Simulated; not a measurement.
# BP, AlP and GaP side by side

BP, AlP and GaP in one structure type (F4̄3m), each calculated with the LDA functional. They differ in one element alone, B, Al and Ga, which stand in one column of the periodic table. Each panel has its zero at its own valence-band top.

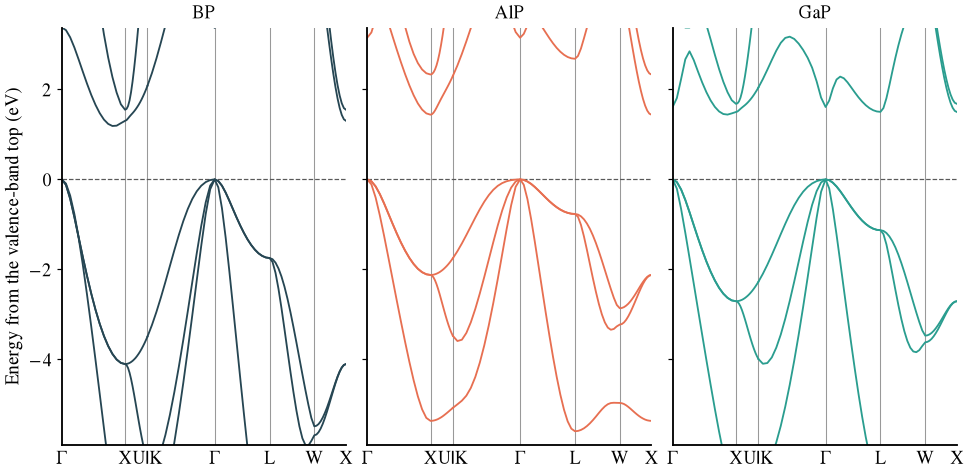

| compound | a (Å) | gap on the path (eV) | kind | valence top | conduction bottom |
| --- | --- | --- | --- | --- | --- |
| BP | 4.54 | 1.19 | indirect | Γ | between X and Γ (about 20 % of the way from X) |
| AlP | 5.45 | 1.44 | indirect | Γ | X |
| GaP | 5.45 | 1.44 | indirect | Γ | between X and Γ (about 13 % of the way from X) |

The gap doesn't follow the column: BP has 1.19 eV, AlP has 1.44 eV and GaP has 1.44 eV. All three gaps are indirect on this path.

Wall times of the underlying runs (SCF, bands and DOS, LDA, 2 atoms, k-mesh 10×10×10, cutoff 420 eV), on shared hosts:

| formula | dense mesh | hardware | wall time |
| --- | --- | --- | --- |
| BP | 18×18×18 | 2 threads of Arm Neoverse V1 | 4.1 s |
| AlP | 16×16×16 | 2 threads of Arm Neoverse V2 | 4.5 s |
| GaP | 16×16×16 | 2 threads of Arm Neoverse V2 | 6.8 s |
